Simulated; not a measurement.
# C: what a guessed cell relaxes into, part 2 of 4

Where does this trial cell of C go when cell and atoms are let free, and does the end survive a random kick?

DFT PBE, scalar-relativistic, plane waves, PAW. The steps go on from the part before.

## Step 4: Final relaxation

The end of the coarse run is made exact in the group found at a tolerance of 0.06 Å and reduced to its primitive cell.

The input, input.yaml:

```yaml
crystal:
  lattice:
    - [2.0233598238, -2.1627109252, 0.0]
    - [2.0233598238, 2.1627109252, 0.0]
    - [-1.8821320919, 0.0, 3.1917985367]
  atoms:
    - { symbol: C, position: [0.0697664416, 0.0492483922, 0.2274392994] }
    - { symbol: C, position: [0.6016526828, 0.9839854322, 0.4026548045] }
    - { symbol: C, position: [0.0160145678, 0.3983473172, 0.5973451955] }
    - { symbol: C, position: [0.9507516078, 0.9302335584, 0.7725607006] }
basis:
  ecutwfc: 420
kpoints:
  mp_grid: { grid: [10, 10, 8] }
hamiltonian:
  xc: pbe
scf:
  occupations: { method: gaussian, width: 0.02 }
output:
  forces: true
  stress: true
  eigenvalues: true
  write_density: true
  write_potential: true
  elf: true
  volumetric_format: npy
relax:
  adjacent_minimum: "off"
  f_tol: 0.01
  max_steps: 80
  cell: { stress_tol: 0.05 }
```

On the command line:

```console
$ dft run input.yaml --threads 1 --pin off --max-ram 2560MiB --backend cpu --events-out ev --progress --plain --runs-dir out
```

The log of the run, shortened:

```text
Warning: RAYON_NUM_THREADS=1 ignored (pool sized by the plan → 1); use --threads N
[...]
Pseudopotentials: kind: paw
Pseudopotential: C, paw, valence charge 4, recommended cutoff 420 eV (normal), C.paw
Functional definition: PBE
[...]
Crystal: 4 atoms, lattice volume = 27.934 Å³
Basis set: ecut = 420 eV, 543 PW (Γ), exchange–correlation on 40×40×50 points (8 copies of the dense FFT grid, shifted against one another)
[...]
    - [2.0237440257639787, -2.1610487868226333, 0.0006929213097626451]
    - [2.0237440257639787, 2.1610487868226333, 0.0006929213097626451]
    - [-1.881396411395295, 0.0, 3.191942921815483]
  atoms:
    - { symbol: C, position: [0.06967100563737508, 0.0491857834642627, 0.2273228460624438] }
    - { symbol: C, position: [0.6016363726960335, 0.983936294869146, 0.4026203295759057] }
    - { symbol: C, position: [0.016063705130853922, 0.39836362730396635, 0.5973796704240942] }
    - { symbol: C, position: [0.9508142165357373, 0.9303289943626251, 0.7726771539375563] }
```

Run time: 27 s. Hardware: 1 thread of Intel Xeon 6975P-C (Granite Rapids), shared host; peak memory 0.42 GiB.

The steps of the relaxation:

| step | E - E(step 1) (eV/cell) | largest force component (eV/Å) | pressure (GPa) | volume (Å³) |
| --- | --- | --- | --- | --- |
| 1 | 0.0000 | 0.0248 | -0.05 | 27.93 |
| 2 | 0.0000 | 0.0102 | -0.03 | 27.93 |
| 3 | -0.0001 | 0.0052 | 0.00 | 27.93 |
| 4 | 0.0000 | 0.0053 | 0.00 | 27.93 |
| 5 | -0.0001 | 0.0021 | 0.00 | 27.92 |
| 6 | -0.0001 | 0.0021 | 0.00 | 27.92 |

Step 1 is the start. Steps 4, 6 each repeat the geometry before them on a plane-wave basis chosen anew, so the energy can jump there without any move.

Lengths and angles in the start's conventional setting:

|  | before | after | change |
| --- | --- | --- | --- |
| a (Å) | 4.047 | 4.047 | 0.0 % |
| b (Å) | 4.325 | 4.322 | -0.1 % |
| c (Å) | 3.705 | 3.705 | 0.0 % |
| β (°) | 120.53 | 120.50 | 0.0 % |
| volume (Å³/atom) | 6.98 | 6.98 | 0.0 % |
| shortest distance (Å) | 1.450 | 1.451 | +0.1 % |
| space group (0.01 Å) | C2 | C2 | same |

The run keeps the 2 symmetry operations of the start, so it could not have lowered the symmetry.

Axes a, b and c in the maps are those of this run's conventional cell (a, b, c = 4.047, 4.322, 3.705 Å).

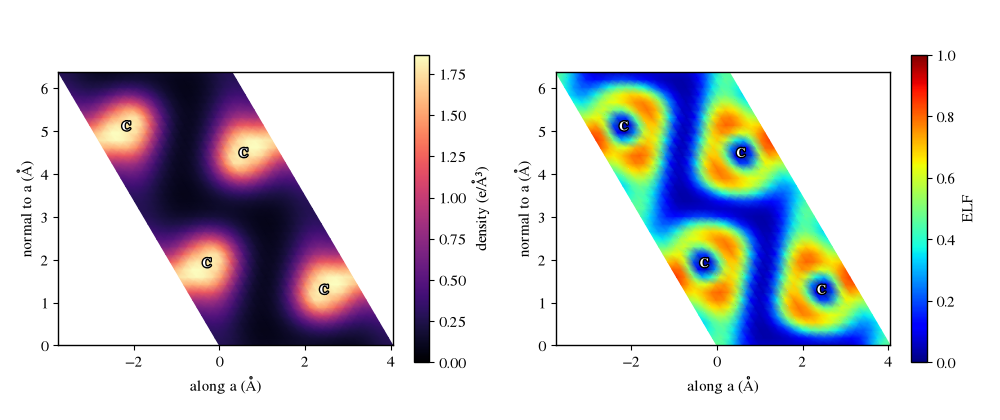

Density (left) and ELF (right) in a lattice plane of the grid's cell (edges 4.05 and 3.71 Å, at 0.191 of the third edge), which holds C. Only atoms in the plane are labelled. Both are smooth fields of the valence electrons: close to the nuclei they are not physical.

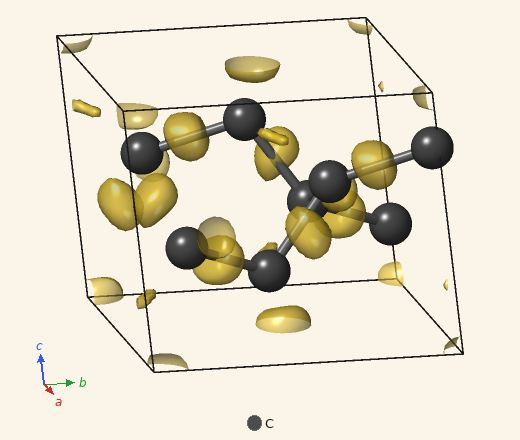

Surface of ELF = 0.85, drawn in one cell.

The highest ELF values outside the cores: 0.94 on the C–C line, 0.8 Å from C; 0.93 beside C, off the lines to its neighbours, 0.7 Å from C.

## Step 5: Variant: xc lda, dr2_threshold 1.0e-05

The input, input.yaml:

```yaml
crystal:
  lattice:
    - [2.0237440258, -2.1610487868, 0.0006929213]
    - [2.0237440258, 2.1610487868, 0.0006929213]
    - [-1.8813964114, 0.0, 3.1919429218]
  atoms:
    - { symbol: C, position: [0.0696710056, 0.0491857835, 0.2273228461] }
    - { symbol: C, position: [0.6016363727, 0.9839362949, 0.4026203296] }
    - { symbol: C, position: [0.0160637051, 0.3983636273, 0.5973796704] }
    - { symbol: C, position: [0.9508142165, 0.9303289944, 0.7726771539] }
basis:
  ecutwfc: 420
kpoints:
  mp_grid: { grid: [10, 10, 8] }
hamiltonian:
  xc: lda
scf:
  occupations: { method: gaussian, width: 0.02 }
  convergence: { dr2_threshold: 1.0e-05 }
output:
  forces: true
  eigenvalues: true
  stress: true
```

On the command line:

```console
$ dft run input.yaml --threads 1 --pin off --max-ram 2560MiB --backend cpu --events-out ev --progress --plain --runs-dir out
```

The log of the run, shortened:

```text
Warning: scf.convergence.dr2_threshold = 1e-5 eV is looser than this run's default, which is 1e-7 eV or tighter. The error in the forces grows as the threshold's square root, so leave the key out unless less accurate forces are enough
Warning: output.stress: scf.convergence.dr2_threshold = 1e-5 eV is looser than the 4e-10 eV advised for a printed stress (1e-10 eV for each atom of the cell: 4). What an SCF threshold leaves in a stress goes as its square root, and in the free energy as the threshold itself, and one [...]
Warning: RAYON_NUM_THREADS=1 ignored (pool sized by the plan → 1); use --threads N
[...]
Pseudopotentials: kind: paw
[...]
SCF converged after 6 iterations
Free energy (F): -966.391939 eV
[...]
E sigma→0 (E₀):  -966.391939 eV
Fermi energy:    10.220979 eV
[...]
--- Forces (eV/Å), atoms counted from 1 ---
  atom   1  C      0.06476274    -0.02567790     0.05348393
  atom   2  C      0.14234932     0.02568037     0.14886648
  atom   3  C     -0.14234932     0.02568037    -0.14886648
  atom   4  C     -0.06476274    -0.02567790    -0.05348393
[...]
--- Stress (GPa, compression-positive) ---
      -11.085470       0.000000      -0.640149
        0.000000     -11.869071      -0.000000
       -0.640149      -0.000000     -11.645346
  P = ⅓ Tr σ = -11.5333 GPa (-115.333 kbar)
--- Band table (eV; the first three rows and the last of 227) ---
  k-point 0: bands = ["-11.0779", "-2.0104", "-0.7713", "2.8138", "2.9992", "4.7224", "6.1644", "7.2665", "10.4383", "12.8982", "16.6210", "17.5382"]
[...]
```

Wall time 3.4 s (1 thread of Intel Xeon 6975P-C (Granite Rapids), shared host); peak memory 0.39 GiB.

| run | ending | energy change | pressure (GPa) | gap (eV) | force (eV/Å) | cycles | time |
| --- | --- | --- | --- | --- | --- | --- | --- |
| step 4 | converged | - | 0.0 | 0.48 | 0.00 | - | 27 s |
| variant | converged | not comparable | -11.5 | 0.44 | 0.21 | 6 | 3.4 s |

After a change of functional the difference of the totals has no physical meaning; the pressure goes from 0.0 to -11.5 GPa, the gap on the mesh goes from 0.48 to 0.44 eV and the largest force goes from 0.00 to 0.21 eV/Å. At this fixed cell a lower pressure means that this functional prefers a smaller volume than the reference.

## Step 6: Relaxing again on a mesh for the new cell

The input, input.yaml:

```yaml
crystal:
  lattice:
    - [2.0237440258, -2.1610487868, 0.0006929213]
    - [2.0237440258, 2.1610487868, 0.0006929213]
    - [-1.8813964114, 0.0, 3.1919429218]
  atoms:
    - { symbol: C, position: [0.0696710056, 0.0491857835, 0.2273228461] }
    - { symbol: C, position: [0.6016363727, 0.9839362949, 0.4026203296] }
    - { symbol: C, position: [0.0160637051, 0.3983636273, 0.5973796704] }
    - { symbol: C, position: [0.9508142165, 0.9303289944, 0.7726771539] }
basis:
  ecutwfc: 420
kpoints:
  mp_grid: { grid: [14, 14, 12] }
hamiltonian:
  xc: pbe
scf:
  occupations: { method: gaussian, width: 0.02 }
output:
  forces: true
  stress: true
  eigenvalues: true
relax:
  adjacent_minimum: "off"
  f_tol: 0.01
  max_steps: 80
  cell: { stress_tol: 0.05 }
```

On the command line:

```console
$ dft run input.yaml --threads 1 --pin off --max-ram 2560MiB --backend cpu --events-out ev --progress --plain --runs-dir out
```

The log of the run, shortened:

```text
Warning: RAYON_NUM_THREADS=1 ignored (pool sized by the plan → 1); use --threads N
[...]
Pseudopotentials: kind: paw
Pseudopotential: C, paw, valence charge 4, recommended cutoff 420 eV (normal), C.paw
Functional definition: PBE
[...]
Crystal: 4 atoms, lattice volume = 27.925 Å³
Basis set: ecut = 420 eV, 543 PW (Γ), exchange–correlation on 40×40×50 points (8 copies of the dense FFT grid, shifted against one another)
[...]
  cell:  # Å, volume = 27.9250 Å³
    - [2.0237440258, -2.1610487868, 0.0006929213]
    - [2.0237440258, 2.1610487868, 0.0006929213]
    - [-1.8813964114, 0.0, 3.1919429218]
  atoms:
    - { symbol: C, position: [0.0696710056, 0.049185783500000003, 0.22732284610000003] }
    - { symbol: C, position: [0.6016363727, 0.9839362949000001, 0.4026203296000001] }
    - { symbol: C, position: [0.016063705100000047, 0.3983636273000001, 0.5973796704] }
    - { symbol: C, position: [0.9508142165000001, 0.9303289944, 0.7726771539000002] }
```

Wall time 26 s (1 thread of Intel Xeon 6975P-C (Granite Rapids), shared host); peak memory 0.6 GiB.

Relaxation path:

```csv
step,energy from step 1 (eV/cell),largest force component (eV/Å),pressure (GPa),volume (Å³)
1,0.0000,0.0022,0.00,27.92
2,0.0000,0.0022,0.00,27.92
```

Step 1 is the start. Step 2 repeats the geometry before it on a plane-wave basis chosen anew for that cell, so its energy need not be comparable with the rows above.

Lengths and angles in the start's conventional setting:

|  | before | after | change |
| --- | --- | --- | --- |
| a (Å) | 4.047 | 4.047 | 0.0 % |
| b (Å) | 4.322 | 4.322 | 0.0 % |
| c (Å) | 3.705 | 3.705 | 0.0 % |
| volume (Å³/atom) | 6.98 | 6.98 | 0.0 % |
| shortest distance (Å) | 1.451 | 1.451 | 0.0 % |
| space group (0.01 Å) | C2 | C2 | same |

The run keeps the 2 symmetry operations of the start, so it could not have lowered the symmetry.

## Step 7: A run with other settings

Changes to input.yaml since step 6:

```diff
@@ -18,6 +18,7 @@
   occupations: { method: gaussian, width: 0.02 }
+  max_iter: 1
 output:
   forces: true
+  eigenvalues: true
   stress: true
-  eigenvalues: true
 relax:
```

On the command line:

```console
$ dft run input.yaml --threads 1 --pin off --max-ram 2560MiB --backend cpu --events-out ev --progress --plain --runs-dir out
```

The log of the run:

```text
Warning: RAYON_NUM_THREADS=1 ignored (pool sized by the plan → 1); use --threads N
The last accepted step is kept in <dir> (removed where the run ends without a failure and the disk answers)
Engine: dft, x86_64-unknown-linux-gnu
Pseudopotentials: kind: paw
Pseudopotential: C, paw, valence charge 4, recommended cutoff 420 eV (normal), C.paw
Functional definition: PBE
  parameter kappa = 0.804
  parameter beta = 0.06672455060314922
  exchange = pbe_x(kappa = kappa, mu = beta*pi^2/3)
  correlation = pbe_c(beta = beta)
Crystal: 4 atoms, lattice volume = 27.925 Å³
Basis set: ecut = 420 eV, 543 PW (Γ), exchange–correlation on 40×40×50 points (8 copies of the dense FFT grid, shifted against one another)
Bands: 12, of which v1, the nominal top of the filled ones, is band 8 counted from 1 (7 counted from 0)
Symmetry: 2 space group operations
Space group: C2 (ITA 5), of the structure as read, at distance tolerance 3.0e-5 Å
k-points: 639 of 2352 (time reversal used)
Non-local potential: C, projectors of the file, l = 0: 2, l = 1: 2, l = 2: 1
PAW form: soft (Blöchl's): semilocal exchange-correlation on the pseudo side does not see the compensation charge
PAW one-centre angular grid: C, 110 points (default); XC on 64 Gauss nodes
Initial density: superposition of atomic densities (neutral atoms: chi_scale 0, normalization atom), corrected by the library's trained network
Initial wavefunctions: pseudopotential atomic-orbital guess
Functional: x = pbe(κ = 0.804, μ = 0.2195149727645171), c = pbe(β = 0.06672455060314922)
SCF iter   1: F=—  HF=-997.947955 eV  |F-HF|=—  |Δ(HF+E_count)|=         —  Δρ=1.80e-2  dr2=4.88e-2  ethr=1.77e-3  ⟨swp⟩=3.7  Hψ=84564  notcnv=0
preconditioner: auto → none  [insulator: Δε(μ)=0.361 eV  Ē_g=14.694 eV  σ=0.020 eV  W_gap=1.00  n_scr=10 (ndim 8)  ℏωp=28.1 eV  f_vac=0.000  D(μ)=0.00/eV (n_scr^D=0)  ε∞_Penn≈4.7]
Error: did not converge after 1 iterations: dr2 = 4.88e-2 (threshold 1.00e-7), under the density mixer `msr1`, which `scf.mixing.algorithm: auto` chose by the deck's other keys (type `scf.mixing.algorithm: msr1` to keep it); raise `scf.max_iter`, which need not help a stalled SCF, or adjust the mixing (`scf.mixing`) or, under a smearing, its width (`scf.occupations.width`, in either direction: another width is another result); this SCF holds its density and magnetisation to the symmetry operations that it keeps, and cannot end on a state that breaks one of them: if the state sought breaks one, re-run with `crystal.symmetry.detect: false`, without `crystal.symmetry.time_reversal: true`, on a non-collinear deck whose state breaks time reversal, with `crystal.symmetry.time_reversal: false` beside it (there exact exchange or a DFT+U term alone can polarise the run; a magnetic state wants starting moments), where the deck allows it (that run may end on another state, and need not converge either); this run sums exchange and correlation on more points than the dense box has (`basis.xc_grid`), where a deck that converges on the dense box may not converge: try another level (where the key is left out runs that use forces, runs that use the stress, dielectric runs by a finite field, finite-displacement phonons, runs of phonons.displacement_patterns under a GGA or a meta-GGA, phonons by method: dfpt, dielectric runs by the response, runs on support functions, runs on PAW files under a meta-GGA or a hybrid on one, runs at kind: all_electron or under a hybrid on a GGA, runs under a text's formulas of a gradient, and runs on PAW files that evaluate rPW86 or Becke's exchange or LYP's correlation can take a finer level, which can go by the root key accuracy; a number is taken as typed), or, where it is served, `1`, the dense box, on which forces and the stress change with where the atoms sit on the grid; a lower level also moves a field's Born charges, by the response (dielectric, § Limitations, in the input reference) or by a finite field; under a meta-GGA, try another mixer (`scf.mixing.algorithm: anderson` or `broyden`); mind that the stability of the state on which such a run converges can go unchecked at the default of `scf.lower_state_search`; see `basis.xc_grid`, Limitations — the other mixer that `auto` picks from is left to try (`scf.mixing.algorithm: broyden`); it can need more iterations, either can converge an SCF that the other leaves open, and the two can end on different states; the input reference at `scf.mixing.algorithm` says more, and from which start to try it
```

Run time: 5.6 s. Hardware: 1 thread of Intel Xeon 6975P-C (Granite Rapids), shared host; peak memory 0.55 GiB.

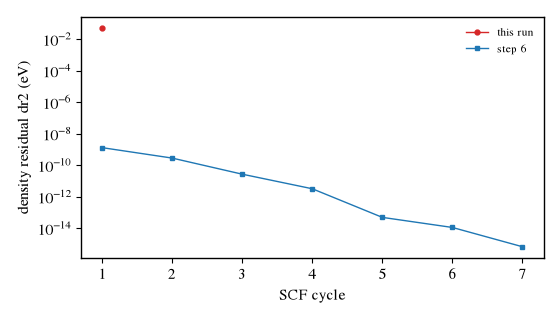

Convergence of the two runs.

## Step 8: Why it ended so

No self-consistency after 1 cycle. The density residual dr2 stood at 0.0488 eV (threshold 1.0e-7). Nothing that it prints is a result.

The suspect setting: scf.max_iter is 1. The cap on SCF cycles is too low for this system: the loop was cut off before the input and output densities agreed.

Remedy: delete scf.max_iter (the default then holds).

## Step 9: Kick test: the unmoved cell on a coarse mesh

The input, input.yaml:

```yaml
crystal:
  lattice:
    - [-2.0237440258, -2.1610487868, -0.0006929213]
    - [1.8813964114, 0.0, -3.1919429218]
    - [4.189835666, -2.1610487868, 3.1940216857]
  atoms:
    - { symbol: C, position: [0.9856497193, 0.8075126567, 0.0348355028] }
    - { symbol: C, position: [0.4856497193, 0.3075126567, 0.5348355028] }
    - { symbol: C, position: [0.3168818914, 0.8981978567, 0.3008181863] }
    - { symbol: C, position: [0.8168818914, 0.3981978567, 0.8008181864] }
    - { symbol: C, position: [0.6096682252, 0.4106521822, 0.0080318526] }
    - { symbol: C, position: [0.1096682252, 0.9106521822, 0.5080318525] }
    - { symbol: C, position: [0.5450781138, 0.7027299543, 0.4754071082] }
    - { symbol: C, position: [0.0450781138, 0.2027299543, 0.9754071082] }
basis:
  ecutwfc: 420
kpoints:
  mp_grid: { grid: [6, 4, 4] }
hamiltonian:
  xc: pbe
scf:
  occupations: { method: gaussian, width: 0.1 }
  lower_state_search: "off"
output:
  forces: true
  stress: true
  eigenvalues: true
```

On the command line:

```console
$ dft run input.yaml --threads 1 --pin off --max-ram 2560MiB --backend cpu --events-out ev --progress --plain --runs-dir out
```

The log of the run, shortened:

```text
Warning: RAYON_NUM_THREADS=1 ignored (pool sized by the plan → 1); use --threads N
[...]
Pseudopotentials: kind: paw
Pseudopotential: C, paw, valence charge 4, recommended cutoff 420 eV (normal), C.paw
Functional definition: PBE
[...]
Crystal: 8 atoms, lattice volume = 55.850 Å³
Basis set: ecut = 420 eV, 1087 PW (Γ), exchange–correlation on 40×50×80 points (8 copies of the dense FFT grid, shifted against one another)
[...]
  atom   5  C     -0.00925607    -0.00122390     0.01078835
  atom   6  C     -0.00925607    -0.00122390     0.01078835
  atom   7  C     -0.00556712     0.00129884     0.02428188
  atom   8  C     -0.00556712     0.00129884     0.02428188
[...]
--- Stress (GPa, compression-positive) ---
       -0.072229       0.072683       0.105802
        0.072683       0.177345       0.003643
        0.105800       0.003644      -0.144875
  P = ⅓ Tr σ = -0.0133 GPa (-0.133 kbar)
--- Band table (eV; the first three rows and the last of 52) ---
[... band rows left out ...]
[...]
```

Wall time 2.9 s (1 thread of Intel Xeon 6975P-C (Granite Rapids), shared host); peak memory 0.39 GiB.

The cell holds 8 atoms, 2 times the relaxed one.

(Part 2 of 4 ends here.)
